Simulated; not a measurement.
# Single-point calculation, with input and output: C41O (part 1 of 2)

C41O (slab, 42 atoms in the cell), computed with DFT PBE+D3(BJ), scalar-relativistic, plane waves, PAW, PAW set soft_1, no spin polarisation.

The structure derives from an entry of the Crystallography Open Database.

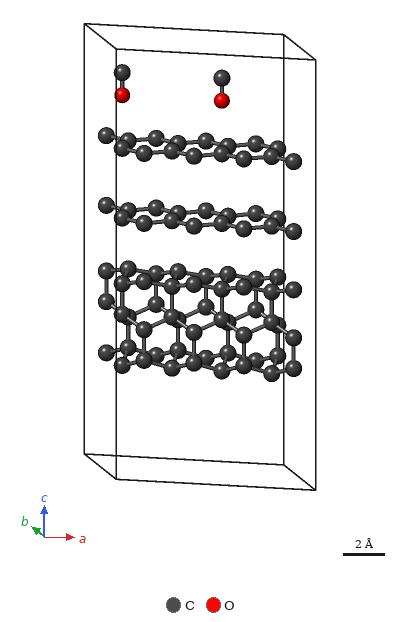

*The input geometry (ball-and-stick view of the 2 × 1 repeat of the cell, with the vacuum cut short, seen slightly off an axis). An atom can appear more than once, as a periodic image.*

The input
```yaml
crystal:
  lattice:
    - [5.0023994489, 0.0, 0.0]
    - [-2.5011997245, 4.3322050026, 0.0]
    - [0.0, 0.0, 29.4014971624]
  atoms:
    - { symbol: C, position: [0.1666666667, 0.3333333333, 0.1360474937] }
    - { symbol: C, position: [0.1666666667, 0.8333333333, 0.1360474937] }
    - { symbol: C, position: [0.6666666667, 0.3333333333, 0.1360474937] }
    - { symbol: C, position: [0.6666666667, 0.8333333333, 0.1360474937] }
    - { symbol: C, position: [0.3333333333, 0.1666666667, 0.1538255885] }
    - { symbol: C, position: [0.3333333333, 0.6666666667, 0.1538255885] }
    - { symbol: C, position: [0.8333333333, 0.1666666667, 0.1538255885] }
    - { symbol: C, position: [0.8333333333, 0.6666666667, 0.1538255885] }
    - { symbol: C, position: [0.3333333333, 0.1666666667, 0.2068487509] }
    - { symbol: C, position: [0.3333333333, 0.6666666667, 0.2068487509] }
    - { symbol: C, position: [0.8333333333, 0.1666666667, 0.2068487509] }
    - { symbol: C, position: [0.8333333333, 0.6666666667, 0.2068487509] }
    - { symbol: C, position: [0.1666666667, 0.3333333333, 0.2246268457] }
    - { symbol: C, position: [0.1666666667, 0.8333333333, 0.2246268457] }
    - { symbol: C, position: [0.6666666667, 0.3333333333, 0.2246268457] }
    - { symbol: C, position: [0.6666666667, 0.8333333333, 0.2246268457] }
    - { symbol: C, position: [0.1666666667, 0.3333333333, 0.2776500081] }
    - { symbol: C, position: [0.1666666667, 0.8333333333, 0.2776500081] }
    - { symbol: C, position: [0.6666666667, 0.3333333333, 0.2776500081] }
    - { symbol: C, position: [0.6666666667, 0.8333333333, 0.2776500081] }
    - { symbol: C, position: [0.3333333333, 0.1666666667, 0.2900854544] }
    - { symbol: C, position: [0.3333333333, 0.6666666667, 0.2900854544] }
    - { symbol: C, position: [0.8333333333, 0.1666666667, 0.2900854544] }
    - { symbol: C, position: [0.8333333333, 0.6666666667, 0.2900854544] }
    - { symbol: C, position: [0.3333333333, 0.1666666667, 0.3909005573] }
    - { symbol: C, position: [0.3333333333, 0.6666666667, 0.3909005573] }
    - { symbol: C, position: [0.8333333333, 0.1666666667, 0.3909005573] }
    - { symbol: C, position: [0.8333333333, 0.6666666667, 0.3909005573] }
    - { symbol: C, position: [0.1666666667, 0.3333333333, 0.3912700104] }
    - { symbol: C, position: [0.1666666667, 0.8333333333, 0.3912700104] }
    - { symbol: C, position: [0.6666666667, 0.3333333333, 0.3912700104] }
    - { symbol: C, position: [0.6666666667, 0.8333333333, 0.3912700104] }
    - { symbol: C, position: [0.1666666667, 0.3333333333, 0.5119164569] }
    - { symbol: C, position: [0.1666666667, 0.8333333333, 0.5119164569] }
    - { symbol: C, position: [0.6666666667, 0.3333333333, 0.5119164569] }
    - { symbol: C, position: [0.6666666667, 0.8333333333, 0.5119164569] }
    - { symbol: C, position: [0.3333333333, 0.1666666667, 0.5119296163] }
    - { symbol: C, position: [0.3333333333, 0.6666666667, 0.5119296163] }
    - { symbol: C, position: [0.8333333333, 0.1666666667, 0.5119296163] }
    - { symbol: C, position: [0.8333333333, 0.6666666667, 0.5119296163] }
    - { symbol: O, position: [0.1666666667, 0.3333333333, 0.6037485152] }
    - { symbol: C, position: [0.1666666667, 0.3333333333, 0.6428621696] }
basis:
  ecutwfc: 420
kpoints:
  mp_grid: { grid: [6, 6, 1] }
hamiltonian:
  xc: pbe
  pseudopotentials: { kind: paw, paw: { folder: soft_1 } }
  dispersion: d3bj
scf:
  occupations: { method: gaussian, width: 0.05 }
output:
  forces: true
  eigenvalues: true
  write_density: true
  write_potential: true
  elf: true
  volumetric_format: npy
efield:
  axis: 3
  dipole_correction: true
  ramp_width: 0.04
```

Command:
```bash
dft run input.yaml --threads 2 --pin off --max-ram 6144MiB --backend cpu --events-out ev --progress --plain --runs-dir out
```

Output
```
Engine: dft, aarch64-unknown-linux-gnu
Pseudopotentials: kind: paw
Pseudopotential: C, paw, valence charge 4, recommended cutoff 420 eV (normal), [file]
Pseudopotential: O, paw, valence charge 6, recommended cutoff 420 eV (normal), [file]
Functional definition: PBE
  parameter kappa = 0.804
  parameter beta = 0.06672455060314922
  exchange = pbe_x(kappa = kappa, mu = beta*pi^2/3)
  correlation = pbe_c(beta = beta)
Crystal: 42 atoms, lattice volume = 637.172 Å³
Basis set: ecut = 420 eV, 12525 PW (Γ), exchange–correlation on 72×72×400 points (8 copies of the dense FFT grid, shifted against one another)
Bands: 127, of which v1, the nominal top of the filled ones, is band 85 counted from 1 (84 counted from 0)
Symmetry: 6 space group operations
Space group: P3m1 (ITA 156), of the structure as read, at distance tolerance 8.6e-5 Å
k-points: 7 of 36 (time reversal used)
Non-local potential: C, projectors of the file, l = 0: 2, l = 1: 2, l = 2: 1
Non-local potential: O, projectors of the file, l = 0: 2, l = 1: 2, l = 2: 1
PAW form: soft (Blöchl's): semilocal exchange-correlation on the pseudo side does not see the compensation charge
PAW one-centre angular grid: C, 110 points (default); XC on 64 Gauss nodes
PAW one-centre angular grid: O, 110 points (default); XC on 64 Gauss nodes
Initial wavefunctions: pseudopotential atomic-orbital guess
Functional: x = pbe(κ = 0.804, μ = 0.2195149727645171), c = pbe(β = 0.06672455060314922)
SCF iter   1: F=—  HF=-10854.504767 eV  |F-HF|=—  |Δ(HF+E_count)|=         —  Δρ=8.83e-2  dr2=5.44e1  ethr=3.10e-3  p=-0.000 e·Å  D=-4.63e-8 V/Å  ΔV_dip=0.00 eV  dr2_dipole=5.44e0  V_vac-E_F(+/−)=8.19/8.19 eV  ⟨swp⟩=6.1  Hψ=4633  notcnv=0  defer=142
efield: sawtooth ramp at fractional position 0.8695 (placed from the atoms, in the widest stretch of the axis that holds none; the zero of the levels goes with the place), width 0.0400; the density the first Hamiltonian is built on has a dipole p = -0.000 e·Å; the dipole correction subtracts the counter field D = -4.63e-8 V/Å, which shifts the + side's vacuum level by +0.00 eV against the − side's; the planar-averaged density in the ramp window peaks in size at 1.4e-6 e/Å³
preconditioner: auto → LDOS  [metal: Δε(μ)=0.036 eV  Ē_g=15.678 eV  σ=0.050 eV  W_gap=0.38  n_scr=110 (ndim 8)  ℏωp=19.2 eV  f_vac=0.455  D(μ)=2.88/eV (n_scr^D=8)  β→1.0]
SCF iter   2: F=—  HF=-10847.295350 eV  |F-HF|=—  |Δ(HF+E_count)|=    7.21e0  Δρ=6.69e-2  dr2=1.65e2  ethr=3.10e-3  p=0.669 e·Å  D=1.90e-1 V/Å  ΔV_dip=-5.58 eV  dr2_dipole=5.47e1  V_vac-E_F(+/−)=1.00/6.59 eV  ⟨swp⟩=5.7  Hψ=2697  notcnv=0  defer=239  recentre
SCF iter   3: F=—  HF=-10857.190763 eV  |F-HF|=—  |Δ(HF+E_count)|=    9.90e0  Δρ=6.27e-2  dr2=2.61e2  ethr=3.10e-3  p=-0.270 e·Å  D=-7.66e-2 V/Å  ΔV_dip=2.25 eV  dr2_dipole=5.44e1  V_vac-E_F(+/−)=4.51/2.26 eV  ⟨swp⟩=4.0  Hψ=2110  notcnv=0  defer=242
SCF iter   4: F=—  HF=-10841.214167 eV  |F-HF|=—  |Δ(HF+E_count)|=    1.60e1  Δρ=4.02e-2  dr2=6.10e1  ethr=3.10e-3  p=-0.108 e·Å  D=-3.07e-2 V/Å  ΔV_dip=0.90 eV  dr2_dipole=1.74e1  V_vac-E_F(+/−)=6.95/6.05 eV  ⟨swp⟩=3.1  Hψ=1975  notcnv=0  defer=256
SCF iter   5: F=—  HF=-10839.189779 eV  |F-HF|=—  |Δ(HF+E_count)|=    2.02e0  Δρ=1.45e-2  dr2=1.55e1  ethr=3.10e-3  p=0.142 e·Å  D=4.02e-2 V/Å  ΔV_dip=-1.18 eV  dr2_dipole=4.22e0  V_vac-E_F(+/−)=5.12/6.30 eV  ⟨swp⟩=2.4  Hψ=1683  notcnv=0  defer=246
SCF iter   6: F=—  HF=-10839.739028 eV  |F-HF|=—  |Δ(HF+E_count)|=   5.49e-1  Δρ=2.74e-2  dr2=5.38e1  ethr=3.10e-3  p=0.120 e·Å  D=3.40e-2 V/Å  ΔV_dip=-1.00 eV  dr2_dipole=1.56e1  V_vac-E_F(+/−)=4.73/5.72 eV  ⟨swp⟩=2.0  Hψ=1006  notcnv=0  defer=239  recentre
SCF iter   7: F=—  HF=-10839.145517 eV  |F-HF|=—  |Δ(HF+E_count)|=   5.94e-1  Δρ=1.01e-2  dr2=7.26e0  ethr=3.10e-3  p=0.172 e·Å  D=4.88e-2 V/Å  ΔV_dip=-1.43 eV  dr2_dipole=1.91e0  V_vac-E_F(+/−)=4.53/5.97 eV  ⟨swp⟩=1.9  Hψ=837  notcnv=0  defer=231
SCF iter   8: F=—  HF=-10839.076919 eV  |F-HF|=—  |Δ(HF+E_count)|=   6.86e-2  Δρ=1.39e-3  dr2=1.63e-1  ethr=3.10e-3  p=0.189 e·Å  D=5.36e-2 V/Å  ΔV_dip=-1.58 eV  dr2_dipole=9.40e-2  V_vac-E_F(+/−)=4.49/6.06 eV  ⟨swp⟩=1.0  Hψ=875  notcnv=0  defer=231
SCF iter   9: F=—  HF=-10839.080533 eV  |F-HF|=—  |Δ(HF+E_count)|=   3.61e-3  Δρ=3.11e-3  dr2=7.69e-1  ethr=9.58e-5  p=0.174 e·Å  D=4.95e-2 V/Å  ΔV_dip=-1.45 eV  dr2_dipole=1.93e-1  V_vac-E_F(+/−)=4.62/6.07 eV  ⟨swp⟩=1.9  Hψ=724  notcnv=0  defer=232
SCF iter  10: F=—  HF=-10839.077901 eV  |F-HF|=—  |Δ(HF+E_count)|=   2.63e-3  Δρ=2.42e-3  dr2=4.62e-1  ethr=9.58e-5  p=0.170 e·Å  D=4.82e-2 V/Å  ΔV_dip=-1.42 eV  dr2_dipole=1.18e-1  V_vac-E_F(+/−)=4.64/6.06 eV  ⟨swp⟩=1.0  Hψ=811  notcnv=0  defer=232
SCF iter  11: F=—  HF=-10839.074647 eV  |F-HF|=—  |Δ(HF+E_count)|=   3.25e-3  Δρ=8.04e-4  dr2=4.96e-2  ethr=9.58e-5  p=0.168 e·Å  D=4.76e-2 V/Å  ΔV_dip=-1.40 eV  dr2_dipole=1.41e-2  V_vac-E_F(+/−)=4.64/6.04 eV  ⟨swp⟩=1.0  Hψ=657  notcnv=0  defer=232
SCF iter  12: F=—  HF=-10839.074186 eV  |F-HF|=—  |Δ(HF+E_count)|=   4.62e-4  Δρ=5.84e-5  dr2=7.10e-5  ethr=2.92e-5  p=0.165 e·Å  D=4.70e-2 V/Å  ΔV_dip=-1.38 eV  dr2_dipole=1.75e-5  V_vac-E_F(+/−)=4.65/6.03 eV  ⟨swp⟩=1.3  Hψ=678  notcnv=0  defer=232
SCF iter  13: F=—  HF=-10839.073635 eV  |F-HF|=—  |Δ(HF+E_count)|=   5.51e-4  Δρ=2.86e-5  dr2=1.65e-5  ethr=4.17e-8  p=0.166 e·Å  D=4.70e-2 V/Å  ΔV_dip=-1.38 eV  dr2_dipole=4.02e-8  V_vac-E_F(+/−)=4.65/6.03 eV  ⟨swp⟩=3.0  Hψ=1306  notcnv=0  defer=232
SCF iter  14: F=—  HF=-10839.073637 eV  |F-HF|=—  |Δ(HF+E_count)|=   2.05e-6  Δρ=2.08e-5  dr2=2.96e-5  ethr=9.72e-9  p=0.165 e·Å  D=4.70e-2 V/Å  ΔV_dip=-1.38 eV  dr2_dipole=1.02e-5  V_vac-E_F(+/−)=4.65/6.03 eV  ⟨swp⟩=2.0  Hψ=1184  notcnv=0  defer=232  recentre
SCF iter  15: F=—  HF=-10839.073637 eV  |F-HF|=—  |Δ(HF+E_count)|=   7.96e-8  Δρ=1.18e-5  dr2=4.99e-6  ethr=9.72e-9  p=0.165 e·Å  D=4.70e-2 V/Å  ΔV_dip=-1.38 eV  dr2_dipole=1.46e-6  V_vac-E_F(+/−)=4.65/6.03 eV  ⟨swp⟩=2.0  Hψ=901  notcnv=0  defer=232
SCF iter  16: F=-10839.073637 eV  HF=-10839.073637 eV  |F-HF|=2.49e-8  |Δ(HF+E_count)|=   3.72e-9  Δρ=1.64e-6  dr2=6.65e-8  ethr=5.88e-11  p=0.165 e·Å  D=4.70e-2 V/Å  ΔV_dip=-1.38 eV  dr2_dipole=1.17e-8  V_vac-E_F(+/−)=4.65/6.03 eV  ⟨swp⟩=41.6  Hψ=13452  notcnv=0
SCF 1 converged in 16 iterations: F = -10839.073637 eV  dr2 = 6.65e-8
  greatest PAW one-centre occupation: 0.893 electrons in one spin orbital (limit 2), on the O atom at site 40 (counted from 0), in its partial waves of l = 0
```

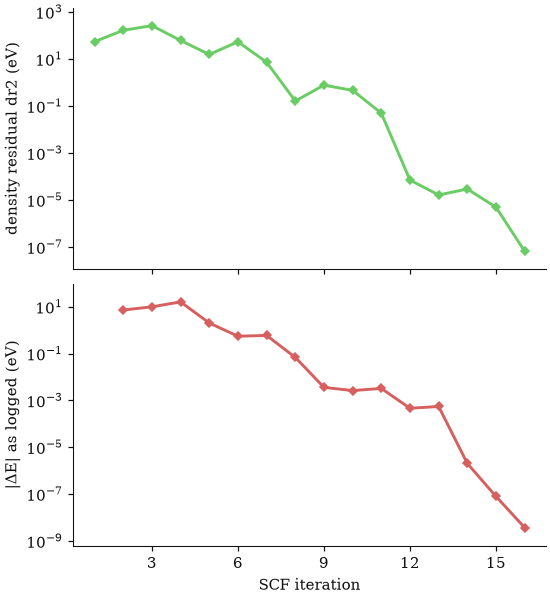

*Convergence of the self-consistent field: density residual dr2 and size of the energy change against the SCF iteration.*

The residual falls unevenly and jumps up by a factor of two or more 3 times on the way down.

```
WARN: The output density's exchange-correlation potential varies sharply where the density is thin. Do not read a vacuum level from v_tot or v_xc, or from such a field of the output density. On a cell that repeats whose density bears no net charge and no dipole along the vacuum's axis use v_es (v_loc + v_h of the components); under efield.dipole_correction with no amplitude use v_es + v_field, which holds any external_charges[].barrier, or the levels of the report's work_function block, which leave it out; under a non-zero efield.amplitude the vacuum is tilted and has no level; on a cell that repeats and bears such a dipole with no correction it is tilted too, and efield.dipole_correction with no amplitude gives each side of its ramp a level where efield: is served; in a cell that repeats whose density bears a net charge (total_charge, or a fill off its count) it is curved and has none; of a slab under crystal.periodic whose density bears no net charge use v_es, which has a level on each side, short of where the two are joined; of another it falls or rises all the way out and has none; of a slab beside external_charges read slab_vacuum_level instead, which it has where they leave it neutral. The grid or the basis barely resolves most such structure, and the values can differ between equally converged runs; as a rule a tighter scf.convergence.dr2_threshold does not remove it. Where the density itself ripples (under the LDA too) a higher basis.ecutwfc lessens it. The files hold the spikes' plane waves up to the density's cutoff. Files: v_tot_of_output_density and the like, and their columns of v_z.tsv (output.write_potential); v_xc_of_output_density and the like, and their columns of v_comp_z.tsv (output.write_potential_components). Measured: with its Gaussian average of σ = 0.25 Å subtracted twice, the exchange-correlation potential is over 0.1 eV at 2283 of the grid points where the equally averaged density (valence and model cores) is under 1e-3 e/Å³, and 1.60 eV at the most among them, at an averaged density of 7.4e-4 e/Å³. The input density's (outcome.potential() and, of a run that writes arrays, v_tot and v_xc) is over 0.1 eV, so measured, at 2337 points of its own thin density, 1.60 eV at the most. See output.write_potential in the manual, Limitations
SCF converged after 16 iterations
Free energy (F): -10839.073637 eV
Harris-Foulkes:  -10839.073637 eV  (|F-HF|=2.49e-8)
Internal energy: -10839.065623 eV  (E = F + TS)
E sigma→0 (E₀):  -10839.069630 eV
Entropy (-TS):   -0.008014 eV (-0.191 meV/atom)
Fermi energy:    1.934178 eV
Dipole field:    D = 0.047063 V/Å  (p = 0.165718 e·Å, saw-weighted, corrected)
Work function:   Φ+ = 4.6479 eV   Φ− = 6.0316 eV
Levels:          The Fermi level and band energies are counted from a zero that moves with the ramp; work functions are not
--- Per-component energies (eV) ---
  E_band       = -1223.103628
  E_kinetic    = 3771.305558
  E_local      = -155732.316733  (includes V_loc(G=0)·N_el)
  E_nonlocal   = 1010.494643
  E_hartree    = 76264.464997
  E_xc         = -1994.200025
  E_vxc        = -2460.338420  (∫ρ·V_xc dr)
  E_paw        = -4258.758299  (= ΣΔE_a)
  E_vpaw       = -355.603935  (= ΣTr[D̂ρ^β])
  E_aug_tail   = 0.001538  (compensation charges beyond the density's cutoff)
  E_efield     = 0.003900  (sawtooth field / dipole correction)
  E_vefield    = 14.525356  (∫n·V_field dr)
  E_ewald      = 70106.137801
  E_disp       = -6.199005  (pairwise vdW)
  E_smearing   = -0.008014  (= −TS)
  E_closure    = 0.000000  (closes the sum)
  Σ components = -10839.073637   (vs F -10839.073637, Δ=0.00e0)
```

Run time: the PBE+D3(BJ) single point behind this (42 atoms in its input) took 1.9 min of wall time on 2 threads of Arm Neoverse N1, with a peak memory of 1.3 GiB. The host was shared, and the program was a development build.
